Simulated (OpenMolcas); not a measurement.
Run report: Ni³⁺, multiconfigurational calculation

Ni³⁺, among 6 point charges of −2.2 e at 1.73 Å, tetragonal octahedron (D4h), axial distortion 1.01, whose field is part of the energies. Computed at this level: state-averaged CASSCF, active space 7 electrons in the shell 3d, basis ANO-RCC-VDZP, DKH2 scalar Hamiltonian, spin-orbit coupling by RASSI with atomic mean-field integrals (OpenMolcas).

Results in brief:

| quantity | value |
| --- | --- |
| outcome | converged |
| energy of the lowest spin-free term | −1529.05946 hartree |
| energy of the lowest spin-orbit level | −1529.06360 hartree |
| largest spread among components of a term | 0.0 cm⁻¹ |
| hardware | 1 thread of Arm Neoverse V1, 24 GiB of memory available, shared host |
| wall time | 9.8 s |

Remarks:

Without dynamic correlation the splittings between terms come out too large, often by 20 to 50 %. Caveats: point charges lack covalency, field too small at true ligand charges; small active space favours high spin, ground spin may be wrong.

Input:
```
&GATEWAY
Coord
1

Ni 0.0 0.0 0.0
Basis=ANO-RCC-VDZP
Group=XYZ
NoMove
AngMom=0.0 0.0 0.0
AMFI
XField
3 Angstrom 0
1.730000 0.000000 0.000000 -2.200000
0.000000 1.730000 0.000000 -2.200000
0.000000 0.000000 1.747300 -2.200000
&SEWARD
&RASSCF
FileOrb=start.orb
Symmetry=1
Spin=4
nActEl=7 0 0
Inactive=3 6
Ras2=5 0
CIRoot=10 10 1
SDav=10
CIMx=300
Iter=120 100
PrWF=0.3
OrbListing=Nothing
MaxOrb=0
SupSym
1
10 4 5 6 7 8 11 12 13 14 15
0
>>> COPY $Project.JobIph JOB001
&RASSCF
FileOrb=start.orb
Symmetry=1
Spin=2
nActEl=7 0 0
Inactive=3 6
Ras2=5 0
CIRoot=40 40 1
SDav=40
CIMx=300
Iter=120 100
PrWF=0.3
OrbListing=Nothing
MaxOrb=0
SupSym
1
10 4 5 6 7 8 11 12 13 14 15
0
>>> COPY $Project.JobIph JOB002
&RASSI
NrOfJobIphs=2 10 40
1 2 3 4 5 6 7 8 9 10
1 2 3 4 5 6 7 8 9 10 11 12 13 14 15 16 17 18 19 20 21 22 23 24 25 26 27
28 29 30 31 32 33 34 35 36 37 38 39 40
IphNames
JOB001
JOB002
EJob
SpinOrbit
DIPRint=1.0
SOCoupling=1000.0
Subsets=2
Property=9
'ANGMOM' 1 'ANGMOM' 2 'ANGMOM' 3 'MLTPL  1' 1 'MLTPL  1' 2 'MLTPL  1' 3
'AMFI' 1 'AMFI' 2 'AMFI' 3
SOProperty=3
'ANGMOM' 1 'ANGMOM' 2 'ANGMOM' 3
```

The file start.orb holds starting orbitals from an earlier step. A driver script formed the levels outside the program, from RASSI's spin-orbit matrix and the active-space energies, averaged over the components of each term or state.

Run as:
```bash
OMP_NUM_THREADS=1 MOLCAS_MEM=1689 MOLCAS_PROJECT=a pymolcas a.inp > a.log  # once for each step of the input, in one work folder
```

Log (extracts):
```
--- SEWARD ---
Basis set label: NI.ANO-RCC...5S4P2D1F.

      Electronic valence basis set:
      ------------------
      Associated Effective Charge  28.000000 au
      Associated Actual Charge     28.000000 au
      Nuclear Model: Point charge

      Shell  nPrim  nBasis  Cartesian Spherical Contaminant
         s      21       5        X
         p      15       4        X
         d      10       2                 X
         f       6       1                 X
                  Relativistic Douglas-Kroll-Hess integrals:
                    - DKH order of Hamiltonian: 2
                    - DKH order of Properties : 0
                  Atomic mean-field integrals
--- RASSCF ---
Wave function specifications:
      -----------------------------

      Number of closed shell electrons          18
      Number of electrons in active shells       7
      Max number of holes in RAS1 space          0
      Max nr of electrons in RAS3 space          0
      Number of inactive orbitals                9
      Number of active orbitals                  5
      Number of secondary orbitals              20
      Spin quantum number                      1.5
      State symmetry                             1
Orbital specifications:
      -----------------------

      Symmetry species                           1   2
                                                ag  au
      Frozen orbitals                            0   0
      Inactive orbitals                          3   6
      Active orbitals                            5   0
      RAS1 orbitals                              0   0
      RAS2 orbitals                              5   0
      RAS3 orbitals                              0   0
      Secondary orbitals                         7  13
      Deleted orbitals                           0   0
      Number of basis functions                 15  19
      Number of CSFs                            10
      Number of root(s) required                10
      Iter CI   SX   CI       RASSCF       Energy    max ROT     max BLB   max BLB  Level Ln srch  Step   QN
          iter iter root      energy       change     param      element    value   shift minimum  type update
 Nr of preliminary CI iterations:   1
      Total energies have been shifted. Add                -1000.00 au
        1   1    6    0  -528.63107904    0.00E+00  -1.70E-01*   8  15 1  6.78E-01*  0.00   0.00    SX    NO
        2   1    6    0  -528.92233666   -2.91E-01*  8.86E-02    6  12 2  4.27E-01*  0.00   0.00    SX    NO
        3   1    6    0  -528.96116600   -3.88E-02* -6.81E-02    5  11 2 -2.41E-01*  0.00   0.00    SX    NO
        4   1    6    0  -528.98369752   -2.25E-02*  5.26E-02    6  12 2  1.94E-01*  0.00   0.00    SX    NO
        5   1    6    0  -528.99267807   -8.98E-03* -2.12E-02    5  11 2 -1.50E-01*  0.00   0.55    LS   YES
        6   1    5    0  -529.00996176   -1.73E-02* -2.59E-03    8  15 1  1.25E-02*  0.00   1.10    QN   YES
        7   1    4    0  -529.01012541   -1.64E-04* -5.98E-05    6  12 2  1.01E-03*  0.00   0.97    QN   YES
        8   1    4    0  -529.01012575   -3.43E-07* -1.24E-05    6  12 2  9.93E-05   0.00   1.09    QN   YES
        9   1    3    0  -529.01012575   -4.73E-09  -1.11E-06    6  13 1  3.91E-06   0.00   1.03    QN   YES
      Convergence after  9 iterations
       10   1    3    0  -529.01012575   -1.25E-11  -1.11E-06    6  13 1  2.45E-07   0.00   1.03    QN   YES
      Natural orbitals and occupation numbers for root  1
      sym 1:   1.114269   1.885731   1.000000   1.885731   1.114269
      Natural orbitals and occupation numbers for root  2
      sym 1:   1.877977   1.122023   1.122023   1.877977   1.000000
      Natural orbitals and occupation numbers for root  3
      sym 1:   1.877977   1.877977   1.122023   1.122023   1.000000
::    RASSCF root number  1 Total energy:  -1529.05945554
::    RASSCF root number  2 Total energy:  -1529.05865151
::    RASSCF root number  3 Total energy:  -1529.05865151
::    RASSCF root number  4 Total energy:  -1529.03310896
::    RASSCF root number  5 Total energy:  -1529.03260579
::    RASSCF root number  6 Total energy:  -1529.03260579
::    RASSCF root number  7 Total energy:  -1529.00113901
::    RASSCF root number  8 Total energy:  -1528.94259559
::    RASSCF root number  9 Total energy:  -1528.94259559
::    RASSCF root number 10 Total energy:  -1528.93984825
--- RASSCF ---
Wave function specifications:
      -----------------------------

      Number of closed shell electrons          18
      Number of electrons in active shells       7
      Max number of holes in RAS1 space          0
      Max nr of electrons in RAS3 space          0
      Number of inactive orbitals                9
      Number of active orbitals                  5
      Number of secondary orbitals              20
      Spin quantum number                      0.5
      State symmetry                             1
Orbital specifications:
      -----------------------

      Symmetry species                           1   2
                                                ag  au
      Frozen orbitals                            0   0
      Inactive orbitals                          3   6
      Active orbitals                            5   0
      RAS1 orbitals                              0   0
      RAS2 orbitals                              5   0
      RAS3 orbitals                              0   0
      Secondary orbitals                         7  13
      Deleted orbitals                           0   0
      Number of basis functions                 15  19
      Number of CSFs                            40
      Number of root(s) required                40
      Iter CI   SX   CI       RASSCF       Energy    max ROT     max BLB   max BLB  Level Ln srch  Step   QN
          iter iter root      energy       change     param      element    value   shift minimum  type update
 Nr of preliminary CI iterations:   1
      Total energies have been shifted. Add                -1000.00 au
        1   1    4    0  -528.87121500    0.00E+00  -6.16E-03    8  15 1 -1.87E-02*  0.00   0.00    SX    NO
        2   1    5    0  -528.87144031   -2.25E-04*  3.46E-03    4  12 2 -1.71E-02*  0.00   0.00    SX    NO
        3   1    5    0  -528.87149661   -5.63E-05* -3.08E-03    4  12 2  1.16E-02*  0.00   0.00    SX    NO
        4   1    5    0  -528.87153187   -3.53E-05* -2.50E-03    4  12 2 -9.94E-03*  0.00   0.00    SX    NO
        5   1    5    0  -528.87155621   -2.43E-05*  1.12E-03    4  12 2  8.14E-03*  0.00   0.55    LS   YES
        6   1    4    0  -528.87160719   -5.10E-05*  8.70E-06    8  15 1 -4.27E-05   0.00   1.01    QN   YES
        7   1    3    0  -528.87160720   -1.96E-09   3.88E-07    4  12 2 -3.29E-06   0.00   1.02    QN   YES
      Convergence after  7 iterations
        8   1    3    0  -528.87160720   -8.41E-12   3.88E-07    4  12 2 -5.39E-07   0.00   1.02    QN   YES
      Natural orbitals and occupation numbers for root  1
      sym 1:   1.933411   1.895711   1.895711   0.238822   1.036345
      Natural orbitals and occupation numbers for root  2
      sym 1:   1.871690   1.918481   1.918481   1.038707   0.252641
      Natural orbitals and occupation numbers for root  3
      sym 1:   1.136701   1.863291   1.863291   1.037718   1.099000
::    RASSCF root number  1 Total energy:  -1528.97123141
::    RASSCF root number  2 Total energy:  -1528.96951214
::    RASSCF root number  3 Total energy:  -1528.95383151
::    RASSCF root number  4 Total energy:  -1528.95269952
::    RASSCF root number  5 Total energy:  -1528.95269952
::    RASSCF root number  6 Total energy:  -1528.95152181
::    RASSCF root number  7 Total energy:  -1528.95152181
::    RASSCF root number  8 Total energy:  -1528.95078445
::    RASSCF root number  9 Total energy:  -1528.93804843
::    RASSCF root number 10 Total energy:  -1528.92252313
::    RASSCF root number 11 Total energy:  -1528.92221156
::    RASSCF root number 12 Total energy:  -1528.92221156
::    RASSCF root number 13 Total energy:  -1528.91231114
::    RASSCF root number 14 Total energy:  -1528.91231114
::    RASSCF root number 15 Total energy:  -1528.91219975
::    RASSCF root number 16 Total energy:  -1528.91149929
::    RASSCF root number 17 Total energy:  -1528.91149929
::    RASSCF root number 18 Total energy:  -1528.91140301
::    RASSCF root number 19 Total energy:  -1528.90310060
::    RASSCF root number 20 Total energy:  -1528.90242136
::    RASSCF root number 21 Total energy:  -1528.88886876
::    RASSCF root number 22 Total energy:  -1528.88869448
::    RASSCF root number 23 Total energy:  -1528.88853494
::    RASSCF root number 24 Total energy:  -1528.88853494
::    RASSCF root number 25 Total energy:  -1528.88734624
::    RASSCF root number 26 Total energy:  -1528.88734624
::    RASSCF root number 27 Total energy:  -1528.88718922
::    RASSCF root number 28 Total energy:  -1528.88708497
::    RASSCF root number 29 Total energy:  -1528.81619657
::    RASSCF root number 30 Total energy:  -1528.81572142
--- RASSI ---
SPIN-FREE ENERGIES:
  (Shifted by EMIN (a.u.) =      -1529.0594555359)

 SF State       Relative EMIN(au)   Rel lowest level(eV)    D:o, cm**(-1)      L_eff

     1             0.0000000000        0.0000000000              0.0000         3.0
     2             0.0008040248        0.0218786302            176.4631         3.0
     3             0.0008040248        0.0218786302            176.4631         3.0
     4             0.0263465739        0.7169267998           5782.4046         3.0
     5             0.0268497468        0.7306188312           5892.8383         3.0
     6             0.0268497468        0.7306188312           5892.8383         3.0
     7             0.0583165282        1.5868735742          12798.9985         3.0
    11             0.0882241280        2.4007008246          19362.9580         4.0
    12             0.0899434008        2.4474846204          19740.2947         4.0
    13             0.1056240296        2.8741762677          23181.7950         4.2
    14             0.1067560153        2.9049791651          23430.2371         4.2
    15             0.1067560153        2.9049791651          23430.2371         4.2
    16             0.1079337283        2.9370263700          23688.7152         3.9
    17             0.1079337283        2.9370263700          23688.7152         3.9
    18             0.1086710816        2.9570907759          23850.5456         3.9
     8             0.1168599434        3.1799210572          25647.7930         1.0
     9             0.1168599434        3.1799210572          25647.7930         1.0
    10             0.1196072819        3.2546799446          26250.7641         1.0
    19             0.1214071077        3.3036557016          26645.7802         4.0
    20             0.1369324079        3.7261206407          30053.1897         2.7
    21             0.1372439778        3.7345988909          30121.5714         2.9
    22             0.1372439778        3.7345988909          30121.5714         2.9
    23             0.1471443996        4.0040030927          32294.4629         4.7
    24             0.1471443996        4.0040030927          32294.4629         4.7
    25             0.1472557820        4.0070339602          32318.9085         4.8
    26             0.1479562492        4.0260946444          32472.6433         4.6
    27             0.1479562492        4.0260946444          32472.6433         4.6
    28             0.1480525232        4.0287143922          32493.7729         4.5
    29             0.1563549400        4.2546346632          34315.9428         4.4
    30             0.1570341764        4.2731176286          34465.0180         4.4
    31             0.1705867787        4.6419027240          37439.4704         3.0
    32             0.1707610520        4.6466449428          37477.7189         2.9
    33             0.1709205938        4.6509862963          37512.7343         3.5
    34             0.1709205938        4.6509862963          37512.7343         3.5
    35             0.1721093002        4.6833326443          37773.6252         3.8
    36             0.1721093002        4.6833326443          37773.6252         3.8
    37             0.1722663136        4.6876051956          37808.0857         3.0
    38             0.1723705678        4.6904420984          37830.9668         4.2
    39             0.2432589659        6.6194136799          53389.1719         3.0
    40             0.2437341170        6.6323431992          53493.4555         3.0
Eigenvalues of complex Hamiltonian:
   -----------------------------------
  (Shifted by EMIN (a.u.) =      -1529.0594555359)

 SO State       Relative EMIN(au)   Rel lowest level(eV)    D:o, cm**(-1)     J-value

     1            -0.0041454835        0.0000000000              0.0000         3.7
     2            -0.0041454835        0.0000000000              0.0000         3.7
     3            -0.0021133632        0.0552968123            445.9989         3.7
     4            -0.0021133632        0.0552968123            445.9989         3.7
     5            -0.0016132481        0.0689056361            555.7614         2.6
     6            -0.0016132481        0.0689056361            555.7614         2.6
     7             0.0018242877        0.1624457502           1310.2133         2.4
     8             0.0018242877        0.1624457502           1310.2133         2.4
     9             0.0019898678        0.1669514158           1346.5540         2.7
    10             0.0019898678        0.1669514158           1346.5540         2.7
    11             0.0028634145        0.1907218318           1538.2753         2.3
    12             0.0028634145        0.1907218318           1538.2753         2.3
    13             0.0257472070        0.8134215475           6560.6872         2.7
    14             0.0257472070        0.8134215475           6560.6872         2.7
    15             0.0262579361        0.8273191938           6672.7793         2.7
    16             0.0262579361        0.8273191938           6672.7793         2.7
    17             0.0263458824        0.8297123347           6692.0813         2.8
    18             0.0263458824        0.8297123347           6692.0813         2.8
    19             0.0268352623        0.8430290407           6799.4878         2.6
    20             0.0268352623        0.8430290407           6799.4878         2.6
    21             0.0268798755        0.8442430286           6809.2792         2.8
    22             0.0268798755        0.8442430286           6809.2792         2.8
    23             0.0281567144        0.8789875843           7089.5130         2.5
    24             0.0281567144        0.8789875843           7089.5130         2.5
    25             0.0586793577        1.7095510200          13788.4589         2.5
    26             0.0586793577        1.7095510200          13788.4589         2.5
    27             0.0586832905        1.7096580372          13789.3220         2.6
    28             0.0586832905        1.7096580372          13789.3220         2.6
    29             0.0876479874        2.4978275920          20146.3382         3.0
    30             0.0876479874        2.4978275920          20146.3382         3.0
    31             0.0893459259        2.5440308543          20518.9926         3.6
    32             0.0893459259        2.5440308543          20518.9926         3.6
    33             0.1036968636        2.9345397628          23668.6594         2.8
    34             0.1036968636        2.9345397628          23668.6594         2.8
    35             0.1042827300        2.9504819977          23797.2422         4.2
    36             0.1042827300        2.9504819977          23797.2422         4.2
    37             0.1079601322        3.0505492102          24604.3387         3.1
    38             0.1079601322        3.0505492102          24604.3387         3.1
    39             0.1082798938        3.0592503677          24674.5183         3.3
    40             0.1082798938        3.0592503677          24674.5183         3.3
    41             0.1088763378        3.0754804335          24805.4226         3.3
Weights of the five most important spin-orbit-free states for each spin-orbit state.

 SO State  Total energy (au)           Spin-free states, spin, and weights
 -------------------------------------------------------------------------------------------------------
    1        -0.004145       1 1.5  0.4166    3 1.5  0.2883    2 1.5  0.2883    4 1.5  0.0017    5 1.5  0.0015
    2        -0.004145       1 1.5  0.4166    2 1.5  0.2883    3 1.5  0.2883    4 1.5  0.0017    5 1.5  0.0015
    3        -0.002113       1 1.5  0.6309    2 1.5  0.1753    3 1.5  0.1753    4 1.5  0.0059    6 1.5  0.0053
    4        -0.002113       1 1.5  0.6309    2 1.5  0.1753    3 1.5  0.1753    4 1.5  0.0059    5 1.5  0.0053
    5        -0.001613       3 1.5  0.4457    2 1.5  0.4457    1 1.5  0.0875    5 1.5  0.0074    6 1.5  0.0074
    6        -0.001613       3 1.5  0.4457    2 1.5  0.4457    1 1.5  0.0875    6 1.5  0.0074    5 1.5  0.0074
    7         0.001824       1 1.5  0.4667    3 1.5  0.2488    2 1.5  0.2488    6 1.5  0.0136    5 1.5  0.0136
    8         0.001824       1 1.5  0.4667    3 1.5  0.2488    2 1.5  0.2488    6 1.5  0.0136    5 1.5  0.0136
    9         0.001990       2 1.5  0.4218    3 1.5  0.4218    1 1.5  0.1174    4 1.5  0.0219    5 1.5  0.0071
   10         0.001990       2 1.5  0.4218    3 1.5  0.4218    1 1.5  0.1174    4 1.5  0.0219    5 1.5  0.0071
   11         0.002863       2 1.5  0.3762    3 1.5  0.3762    1 1.5  0.2408    6 1.5  0.0025    5 1.5  0.0025
   12         0.002863       3 1.5  0.3762    2 1.5  0.3762    1 1.5  0.2408    6 1.5  0.0025    5 1.5  0.0025
```

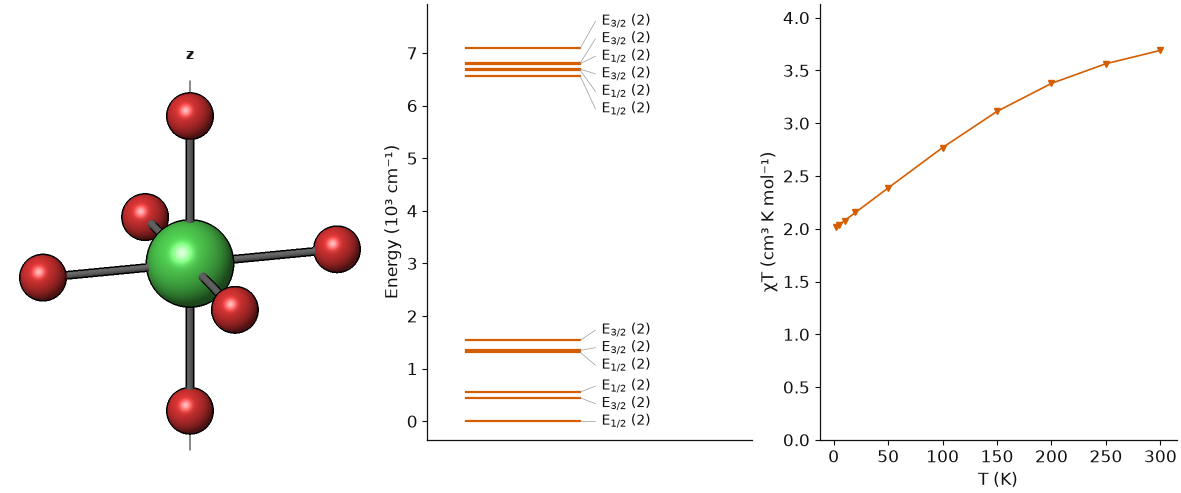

*Ni³⁺ (3d⁷) among 6 point charges of −2.2 e at 1.73 Å, arranged as: tetragonal octahedron (D4h), axial distortion 1.01, with its levels and susceptibility. Labels give the representation in O, Td, D4 or D3 as the site allows (double group for half-integer spin) where it could be assigned and, in brackets, the degeneracy; spin-free states, where drawn, share the zero of the spin-orbit levels. Powder susceptibility by Van Vleck's formula.*

The ground level is E₁/₂, a Kramers doublet, 100 % from states of spin multiplicity 4. Its principal g values are 3.74, 5.00 and 5.00. The next level lies at 446 cm⁻¹ (E₃/₂). χT is 2.02 cm³ K mol⁻¹ at 2 K and 3.69 at 300 K, an effective moment of 5.43 μB.
